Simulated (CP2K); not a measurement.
**CH3N (methanimine) at PBE/cc-pVTZ**

Aim: the vertical ionisation energy of CH3N (methanimine) at PBE/cc-pVTZ, from 2 runs. 

Program for the calculation: CP2K 2026.2.

1 further run of the same task is left out (set aside as unsound or not needed).

**The experiment to reproduce.**

From NIST CCCBDB, for the gas: dipole moment 2 D.

The runs below are set against these values where they give the same quantity.

**1. Starting point**

The species is CH3N (5 atoms), meant as a singlet with charge 0. SMILES: `C=N`. The shape is that of a PBE0-D4/def2-TZVP optimisation.

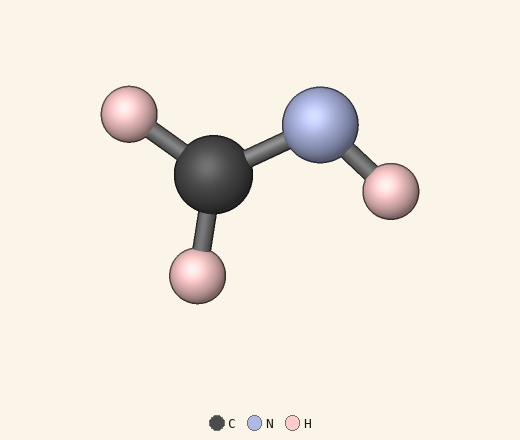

The structure, seen from a chosen angle (carbon dark grey, nitrogen light blue, hydrogen pink).

**2. The energy at PBE/cc-pVTZ**

Contents of job.inp:

```
&GLOBAL
    PROJECT job
    RUN_TYPE ENERGY
    PRINT_LEVEL MEDIUM
&END

&FORCE_EVAL
    METHOD Quickstep
    &DFT
        BASIS_SET_FILE_NAME ./cc_pvtz.basis
        POTENTIAL_FILE_NAME POTENTIAL
        # Quickstep
        &QS
            METHOD GAPW
            EPS_DEFAULT 1.0E-10
        &END
        # plane-wave cutoff in Ry
        &MGRID
            CUTOFF 280
            REL_CUTOFF 50
            NGRIDS 4
        &END
        # no periodic images
        &POISSON
            PERIODIC NONE
            POISSON_SOLVER MULTIPOLE
        &END
        # SCF settings
        &SCF
            SCF_GUESS ATOMIC
            EPS_SCF 1.0E-07
            MAX_SCF 100
            ADDED_MOS 5
            &DIAGONALIZATION
                ALGORITHM STANDARD
            &END
            &MIXING
                METHOD DIRECT_P_MIXING
                ALPHA 0.4
            &END
        &END
        &XC
            &XC_FUNCTIONAL
                &GGA_X_PBE
                &END
                &GGA_C_PBE
                &END
            &END
        &END
        # extra output
        &PRINT
            &MOMENTS
                PERIODIC F
                REFERENCE COM
                MAX_MOMENT 1
            &END
            &MO ON
                ENERGIES T
                OCCUPATION_NUMBERS T
                NDIGITS 6
                &EACH
                    QS_SCF 0
                &END
                ADD_LAST NUMERIC
            &END
            &LOWDIN ON
            &END
            &HIRSHFELD OFF
            &END
            &MO_MOLDEN ON
                NDIGITS 8
            &END
        &END
    &END
    &SUBSYS
        # vacuum box
        &CELL
            ABC 8.7 9.8 7.6
            PERIODIC NONE
        &END
        &COORD
            C      4.546300     4.447050     3.779600
            N      5.206700     5.487850     3.515700
            H      3.493300     4.432950     4.084300
            H      5.041000     3.476650     3.705400
            H      4.630200     6.323350     3.623000
        &END
        &KIND C
            BASIS_SET cc-pVTZ
            POTENTIAL ALL
            LEBEDEV_GRID 194
            RADIAL_GRID 100
        &END
        &KIND N
            BASIS_SET cc-pVTZ
            POTENTIAL ALL
            LEBEDEV_GRID 194
            RADIAL_GRID 100
        &END
        &KIND H
            BASIS_SET cc-pVTZ
            POTENTIAL ALL
            LEBEDEV_GRID 194
            RADIAL_GRID 100
        &END
    &END
&END
```

Started as:

```console
$ OMP_NUM_THREADS=1 cp2k.psmp -i job.inp -o job.out
```

Output:

```text
CP2K| version string:                                       CP2K version 2026.2
[...]
 GLOBAL| Method name                                                        CP2K
[...]
 GLOBAL| Run type                                                         ENERGY
[...]
 DFT| Spin restricted Kohn-Sham (RKS) calculation                            RKS
 DFT| Multiplicity                                                             1
[...]
 DFT| Charge                                                                   0
[...]
 FUNCTIONAL| GGA_X_PBE:
[...]
 FUNCTIONAL| GGA_C_PBE:
[...]
 QS| Method:                                                                GAPW
[...]
 QS| Density cutoff [a.u.]:                                                140.0
[...]
 QS| Relative density cutoff [a.u.]:                                        25.0
[...]
                             - Atoms:                                          5
[...]
                             - Spherical basis functions:                    102
[...]
 Number of electrons:                                                         16
[...]
     1 P_Mix/Diag. 0.40E+00    0.7     1.18028717       -94.7297101892 -9.47E+01
[...]
    15 DIIS/Diag.  0.11E-07    0.7     0.00000004       -94.5426408908  7.11E-14
  *** SCF run converged in    15 steps ***
[...]
  Overlap energy of the core charge distribution:               0.00000431092490
  Self energy of the core charge distribution:                -81.14374523884399
  Core Hamiltonian energy:                                    -13.13796989594206
  Hartree energy:                                              29.59209645447920
  Exchange-correlation energy:                                 -5.47279166484034
[...]
                     Mulliken Population Analysis
 #  Atom  Element  Kind  Atomic population                           Net charge
       1     C        1          6.092436                             -0.092436
       2     N        2          7.210169                             -0.210169
       3     H        3          0.938284                              0.061716
       4     H        3          0.896463                              0.103537
       5     H        3          0.862648                              0.137352
 # Total charge                             16.000000                 -0.000000
[...]
  Dipole moment [Debye]
    X= -0.1735168E+01 Y= -0.3332167E+00 Z=  0.5276922E+00  Total=      1.8439900
 ENERGY| Total FORCE_EVAL ( QS ) energy [hartree]            -94.542640890829247
[...]
```

Run time: 11 s. Hardware: 1 thread of Arm Neoverse V1, shared host; peak memory 0.41 GiB.

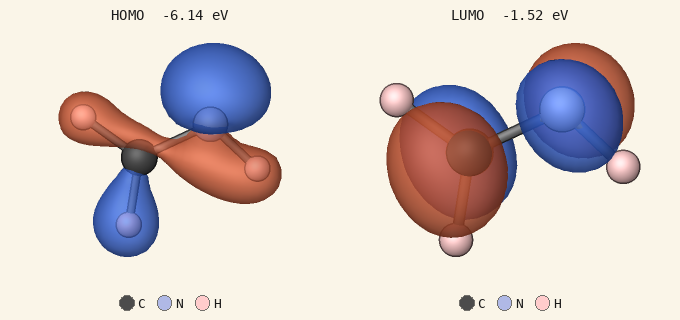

Frontier orbitals of this run, surfaces at ±0.2 Å^-3/2.

**3. The doublet cation, same level**

Contents of mol.inp:

```
&GLOBAL
  PROJECT_NAME mol
  RUN_TYPE ENERGY
  PRINT_LEVEL MEDIUM
&END GLOBAL

&FORCE_EVAL
  METHOD Quickstep
  &DFT
    BASIS_SET_FILE_NAME ./cc_pvtz.basis
    POTENTIAL_FILE_NAME POTENTIAL
    CHARGE 1
    MULTIPLICITY 2
    UNRESTRICTED_KOHN_SHAM T
    &QS
      METHOD GAPW
      EPS_DEFAULT 1.0E-10
    &END QS
    &MGRID
      CUTOFF 280
      REL_CUTOFF 50
      NGRIDS 4
    &END MGRID
    &POISSON
      PERIODIC NONE
      POISSON_SOLVER MULTIPOLE
    &END POISSON
    &SCF
      SCF_GUESS ATOMIC
      EPS_SCF 1.0E-06
      MAX_SCF 50
      &OT
        MINIMIZER DIIS
        PRECONDITIONER FULL_ALL
      &END OT
      &OUTER_SCF
        EPS_SCF 1.0E-06
        MAX_SCF 10
      &END OUTER_SCF
    &END SCF
    &XC
      &XC_FUNCTIONAL
        &GGA_X_PBE
        &END GGA_X_PBE
        &GGA_C_PBE
        &END GGA_C_PBE
      &END XC_FUNCTIONAL
    &END XC
    &PRINT
      &MOMENTS
        PERIODIC F
        REFERENCE COM
        MAX_MOMENT 1
      &END MOMENTS
      &MO_CUBES
        NLUMO 5
        NHOMO -1
        WRITE_CUBE F
      &END MO_CUBES
      &LOWDIN ON
      &END LOWDIN
      &HIRSHFELD OFF
      &END HIRSHFELD
    &END PRINT
  &END DFT
  &SUBSYS
    &CELL
      ABC 8.7 9.8 7.6
      PERIODIC NONE
    &END CELL
    &COORD
      C      4.546300     4.447050     3.779600
      N      5.206700     5.487850     3.515700
      H      3.493300     4.432950     4.084300
      H      5.041000     3.476650     3.705400
      H      4.630200     6.323350     3.623000
    &END COORD
    &KIND C
      BASIS_SET cc-pVTZ
      POTENTIAL ALL
      LEBEDEV_GRID 194
      RADIAL_GRID 100
    &END KIND
    &KIND N
      BASIS_SET cc-pVTZ
      POTENTIAL ALL
      LEBEDEV_GRID 194
      RADIAL_GRID 100
    &END KIND
    &KIND H
      BASIS_SET cc-pVTZ
      POTENTIAL ALL
      LEBEDEV_GRID 194
      RADIAL_GRID 100
    &END KIND
  &END SUBSYS
&END FORCE_EVAL
```

Started as:

```console
$ OMP_NUM_THREADS=1 cp2k.psmp mol.inp > mol.out
```

Output, cut to the lines that bear on the results:

```text
CP2K| version string:                                       CP2K version 2026.2
[...]
 GLOBAL| Method name                                                        CP2K
[...]
 GLOBAL| Run type                                                         ENERGY
[...]
 DFT| Spin unrestricted (spin-polarized) Kohn-Sham calculation               UKS
 DFT| Multiplicity                                                             2
[...]
 DFT| Charge                                                                   1
[...]
 FUNCTIONAL| GGA_X_PBE:
[...]
 FUNCTIONAL| GGA_C_PBE:
[...]
 QS| Method:                                                                GAPW
[...]
 QS| Density cutoff [a.u.]:                                                140.0
[...]
 QS| Relative density cutoff [a.u.]:                                        25.0
[...]
                             - Atoms:                                          5
[...]
                             - Spherical basis functions:                    102
[...]
 Number of electrons:                                                          8
[...]
     1 OT DIIS     0.15E+00    1.3     0.20138200       -83.9049215867 -8.39E+01
[...]
    16 OT DIIS     0.15E+00    1.3     0.00000045       -94.1597573560 -7.16E-10
  *** SCF run converged in    16 steps ***
[...]
  Overlap energy of the core charge distribution:               0.00000431092490
  Self energy of the core charge distribution:                -81.14374523884399
  Core Hamiltonian energy:                                    -13.53159171239673
  Hartree energy:                                              30.02825111211184
  Exchange-correlation energy:                                 -5.13079875277387
[...]
                     Mulliken Population Analysis
 #  Atom  Element  Kind  Atomic population (alpha,beta) Net charge  Spin moment
       1     C        1         2.942407     2.970564     0.087029    -0.028157
       2     N        2         3.804484     3.025609     0.169906     0.778875
       3     H        3         0.439891     0.319136     0.240973     0.120756
       4     H        3         0.417281     0.343833     0.238886     0.073449
       5     H        3         0.395936     0.340859     0.263206     0.055077
[...]
  Dipole moment [Debye]
    X= -0.1653950E+01 Y= -0.3391087E+00 Z=  0.5026166E+00  Total=      1.7615815
[...]
 HOMO - LUMO gap [eV] :    2.505256
 ENERGY| Total FORCE_EVAL ( QS ) energy [hartree]            -94.159757355995779
[...]
```

Wall time 90 s (1 thread of Arm Neoverse V1, shared host); peak memory 0.49 GiB.

**4. Summary of results**

Level: PBE/cc-pVTZ.

```
                                          quantity         value
                        singlet CH3N: total energy  -94.54264 Eh
                       singlet CH3N: dipole moment        1.84 D
                         singlet CH3N: HOMO energy      -6.14 eV
                         singlet CH3N: LUMO energy      -1.52 eV
                       singlet CH3N: HOMO–LUMO gap       4.62 eV
                      doublet cation: total energy  -94.15976 Eh
doublet cation: HOMO energy (highest over α and β)     -16.73 eV
 doublet cation: LUMO energy (lowest over α and β)     -14.61 eV
                              doublet cation: ⟨S²⟩         0.757
vertical ionisation energy (to the doublet cation)     10.419 eV
```

**Reading.** The vertical ionisation energy comes to 10.42 eV (1005 kJ/mol). The negative HOMO energy of the first species, 6.14 eV, lies 4.28 eV below that difference. At PBE/cc-pVTZ: Experiment gives 2.00 D for the dipole moment (NIST CCCBDB), so the computed value is 0.16 D (8 %) too low.
